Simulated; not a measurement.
# B2H2 (singlet): one geometry, many settings at a displaced geometry (v2)

Aim: run B2H2 (singlet) at one geometry under a spread of methods and options, and see what each costs and gives.

Program: an electronic-structure code, Gaussian basis. Level of theory: the settings change from run to run. These are calculated values, not measurements.

13 further runs of the same task are left out: 1 for a known fault of the program, 7 that didn't finish, 5 set aside as unsound or not needed.

**1. The geometry**

The geometry is a PBE0/def2-TZVP stationary point (not a proven minimum) with its atoms shifted at random (size 0.100 Å).

4 atoms, charge 0, spin multiplicity 1.

Atoms are counted from 1 here; the program's logs count them from 0.

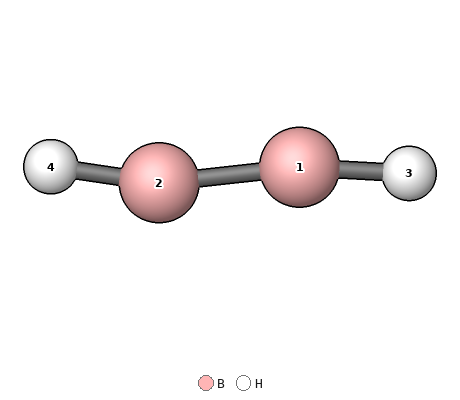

The geometry (boron pink, hydrogen white); atoms are numbered from 1 in the order of the file.

**2. MP2 on UHF/6-31G***

in.yaml reads:

```yaml
crystal:
  periodic: [false, false, false]
  atoms:
    - {symbol: B, position_ang: [0.064568, 0.023749, 0.753361]}
    - {symbol: B, position_ang: [-0.100306, 0.032123, -0.760085]}
    - {symbol: H, position_ang: [-0.023685, -0.000301, 1.932509]}
    - {symbol: H, position_ang: [0.059423, -0.055571, -1.925785]}
basis:
  gaussian: {orbitals: "6-31G*", point_charges: [{charge: -0.50, position_ang: [2.704, 0.451, 0.756]}]}
magnetization: {spin_polarized: true, initial_magnetization: 0}
correlation: {method: mp2, electrons: all}
output: {forces: true}
```

On the command line:

```bash
> dft run in.yaml --threads 1 --pin off --events-out ev --progress --plain --max-ram 2393MiB
```

The log of the run:

```text
Functional definition: HF
  name "HF"
  cite "Fock, Z. Phys. 61, 126 (1930) doi:10.1007/BF01340294"
  parent pbe
  exchange = exact_x
  correlation = 0
344 factors; integrals over basis functions are off by at most 9.8e-4 eV
mean field evaluation 1: about -1370.0108 eV, gradient 8.6e0 eV
mean field evaluation 2: about -1370.0138 eV, gradient 8.7e0 eV
mean field evaluation 4: about -1370.7814 eV, gradient 3.7e-1 eV
mean field evaluation 8: about -1370.7865 eV, gradient 1.9e-2 eV
mean field evaluation 16: about -1370.7697 eV, gradient 5.2e-1 eV
mean field evaluation 32: about -1371.5733 eV, gradient 1.1e-5 eV
mean field evaluation 64: about -1371.5717 eV, gradient 3.3e-2 eV
mean field evaluation 96: about -1371.5635 eV, gradient 2.0e-2 eV
mean field -1371.57327013 eV, -50.4043879915 hartree, gradient 1.9e-6 eV, S^2 0.994687; 13 other end points of the search recorded, 0 dependent functions left out
reference -1371.57327013 eV, -50.4043879915 hartree; 6, 6 occupied and 28, 28 virtual orbitals, 344 factors
second order -3.48644666 eV of doubles, -0.00000000 eV of singles
the calculation of the forces begins
Total energy: -1375.05971679 eV, -50.5325125432 hartree
Atom 0 at     0.064568     0.023749     0.753361 Å, force    -0.295616     0.004438    -0.270211 eV/Å
Atom 1 at    -0.100306     0.032123    -0.760085 Å, force     0.658474    -0.124937     0.409345 eV/Å
Atom 2 at    -0.023685    -0.000301     1.932509 Å, force     0.117643     0.053347    -0.166216 eV/Å
Atom 3 at     0.059423    -0.055571    -1.925785 Å, force    -0.330555     0.086325    -0.003292 eV/Å
Dipole moment:     0.114201     0.018400     0.105336 e Å
```

Run time: 0.51 s. Hardware: 1 thread of Arm Neoverse V2, shared host.

From the report: ⟨S²⟩ of the determinant 0.995 (pure singlet: 0.00). The determinant is far from a pure spin state, so its energy mixes those of several spin states (harmless only where they are near-degenerate, as at dissociation).

**3. HF/def2-SVP**

Edit in.yaml of step 2 so:

```diff
@@ -8,5 +8,5 @@
 basis:
-  gaussian: {orbitals: "6-31G*", point_charges: [{charge: -0.50, position_ang: [2.704, 0.451, 0.756]}]}
+  gaussian: {orbitals: def2-SVP}
 magnetization: {spin_polarized: true, initial_magnetization: 0}
-correlation: {method: mp2, electrons: all}
-output: {forces: true}
+hamiltonian: {xc: hf}
+output: {orbitals: {seedname: orbitals}}
```

The command is unchanged.

The log of the run (excerpt; [...] marks lines left out):

```text
Functional definition: HF
  name "HF"
  cite "Fock, Z. Phys. 61, 126 (1930) doi:10.1007/BF01340294"
  parent pbe
[...]
394 factors; integrals over basis functions are off by at most 1.1e-3 eV
[...]
mean field -1370.47683358 eV, -50.3640946916 hartree, gradient 6.4e-6 eV, S^2 1.006559; 6 other end points of the search recorded, 0 dependent functions left out
reference -1370.47683358 eV, -50.3640946916 hartree; 6, 6 occupied and 32, 32 virtual orbitals, 394 factors
Total energy: -1370.47683358 eV, -50.3640946916 hartree
```

Run time: 0.51 s. Hardware: 1 thread of Arm Neoverse V2, shared host.

From the report: ⟨S²⟩ of the determinant 1.007 (pure singlet: 0.00). The determinant is far from a pure spin state, so its energy mixes those of several spin states (harmless only where they are near-degenerate, as at dissociation).

**4. CCSD(T) on RHF/cc-pVTZ**

Edit in.yaml of step 3 so:

```diff
@@ -8,5 +8,5 @@
 basis:
-  gaussian: {orbitals: def2-SVP}
-magnetization: {spin_polarized: true, initial_magnetization: 0}
-hamiltonian: {xc: hf}
-output: {orbitals: {seedname: orbitals}}
+  gaussian: {orbitals: cc-pVTZ}
+magnetization: {spin_polarized: false}
+correlation: {method: ccsd_t, electrons: valence}
+scf: {omitted_lower_state_checks: [cluster_reference]}
```

Same command.

The log of the run (excerpt; [...] marks lines left out):

```text
Functional definition: HF
  name "HF"
  cite "Fock, Z. Phys. 61, 126 (1930) doi:10.1007/BF01340294"
  parent pbe
[...]
504 factors; integrals over basis functions are off by at most 1.0e-3 eV
[...]
mean field -1371.09744268 eV, -50.3869016552 hartree, gradient 3.2e-7 eV, S^2 0.000000; 4 other end points of the search recorded, 0 dependent functions left out; unrestricted orbitals would lower it
2 core orbitals not correlated: weight in the atoms' cores, before any rotation towards them, 1.000 or more for the frozen orbitals, at most 0.000 for the correlated occupied ones
reference -1371.09744268 eV, -50.3869016552 hartree; 4, 4 occupied and 82, 82 virtual orbitals, 504 factors
second order -4.70561151 eV of doubles, -0.00000000 eV of singles
cycle   1  -5.28543711 eV  change   -5.8e-1 eV  update   6.6e-2
[...]
cycle  19  -5.57777675 eV  change   -5.8e-6 eV  update   5.8e-6
perturbative correction -0.23075249 eV, -0.0084799975 hartree
Total energy: -1376.90597191 eV, -50.6003611674 hartree
Checks for a lower state left out: cluster_reference
```

It took 2.1 s on 1 thread of Arm Neoverse V2, shared host.

From the report: correlation -5.8085 eV; T1 0.014; largest double amplitude 0.13.

**5. HF/6-31G***

Edit in.yaml of step 4 so:

```diff
@@ -8,5 +8,6 @@
 basis:
-  gaussian: {orbitals: cc-pVTZ}
-magnetization: {spin_polarized: false}
-correlation: {method: ccsd_t, electrons: valence}
-scf: {omitted_lower_state_checks: [cluster_reference]}
+  gaussian: {orbitals: "6-31G*"}
+magnetization: {spin_polarized: true, initial_magnetization: 0}
+hamiltonian: {xc: hf}
+scf: {lower_state_search: full}
+output: {forces: true, orbitals: {seedname: orbitals}}
```

Same command.

The log of the run (excerpt; [...] marks lines left out):

```text
Functional definition: HF
  name "HF"
  cite "Fock, Z. Phys. 61, 126 (1930) doi:10.1007/BF01340294"
  parent pbe
[...]
344 factors; integrals over basis functions are off by at most 9.8e-4 eV
[...]
mean field -1371.48206048 eV, -50.4010360989 hartree, gradient 2.7e-10 eV, S^2 1.005244; 7 other end points of the search recorded, 0 dependent functions left out
[...]
reference -1371.48206048 eV, -50.4010360989 hartree; 6, 6 occupied and 28, 28 virtual orbitals, 344 factors
Total energy: -1371.48206048 eV, -50.4010360989 hartree
Atom 0 at     0.064568     0.023749     0.753361 Å, force    -0.631983     0.014261    -0.290021 eV/Å
Atom 1 at    -0.100306     0.032123    -0.760085 Å, force     0.740940    -0.186842     0.408975 eV/Å
Atom 2 at    -0.023685    -0.000301     1.932509 Å, force     0.204312     0.045459    -0.308651 eV/Å
Atom 3 at     0.059423    -0.055571    -1.925785 Å, force    -0.313269     0.127121     0.189697 eV/Å
Dipole moment:    -0.001257     0.002868     0.005017 e Å
```

Run time: 0.48 s. Hardware: 1 thread of Arm Neoverse V2, shared host.

From the report: ⟨S²⟩ of the determinant 1.005 (pure singlet: 0.00). The determinant is far from a pure spin state, so its energy mixes those of several spin states (harmless only where they are near-degenerate, as at dissociation).

**6. MP2 on RHF/STO-3G**

Edit in.yaml of step 5 so:

```diff
@@ -8,6 +8,5 @@
 basis:
-  gaussian: {orbitals: "6-31G*"}
-magnetization: {spin_polarized: true, initial_magnetization: 0}
-hamiltonian: {xc: hf}
+  gaussian: {orbitals: STO-3G}
+magnetization: {spin_polarized: false}
+correlation: {method: mp2, electrons: all}
 scf: {lower_state_search: full}
-output: {forces: true, orbitals: {seedname: orbitals}}
```

The command is unchanged.

The log of the run (excerpt; [...] marks lines left out):

```text
Functional definition: HF
  name "HF"
  cite "Fock, Z. Phys. 61, 126 (1930) doi:10.1007/BF01340294"
  parent pbe
[...]
150 factors; integrals over basis functions are off by at most 2.0e-4 eV
[...]
a density is far from that of the atoms, so the factors are made again for it
157 factors; integrals over basis functions are off by at most 7.5e-6 eV
[...]
mean field -1351.96180579 eV, -49.6836799702 hartree, gradient 2.3e-7 eV, S^2 0.000000; 5 other end points of the search recorded, 0 dependent functions left out; unrestricted orbitals would lower it
reference -1351.96180579 eV, -49.6836799702 hartree; 6, 6 occupied and 6, 6 virtual orbitals, 157 factors
second order -2.23438847 eV of doubles, -0.00000000 eV of singles
Total energy: -1354.19619426 eV, -49.7657922318 hartree
```

Run time: 0.09 s. Hardware: 1 thread of Arm Neoverse V2, shared host.

**7. The runs in one table**

```tsv
level	correlated	functions	energy (eV)	time
MP2 on UHF/6-31G* (beside a point charge)	all	34	-1375.0597	0.51 s
HF/def2-SVP		38	-1370.4768	0.51 s
CCSD(T) on RHF/cc-pVTZ	valence	88	-1376.9060	2.1 s
HF/6-31G*		34	-1371.4821	0.48 s
MP2 on RHF/STO-3G	all	12	-1354.1962	0.09 s
```

**8. Outcome**

| quantity | value |
| --- | --- |
| runs | 5 |
| quickest | MP2 on RHF/STO-3G, 0.09 s |
| slowest | CCSD(T) on RHF/cc-pVTZ, 2.1 s |

**Reading.** Total energies in different bases, with other cores or another treatment of relativity can't be set against each other. CCSD(T) on RHF/cc-pVTZ took 23 times as long as MP2 on RHF/STO-3G; the jobs differ in more than the method.
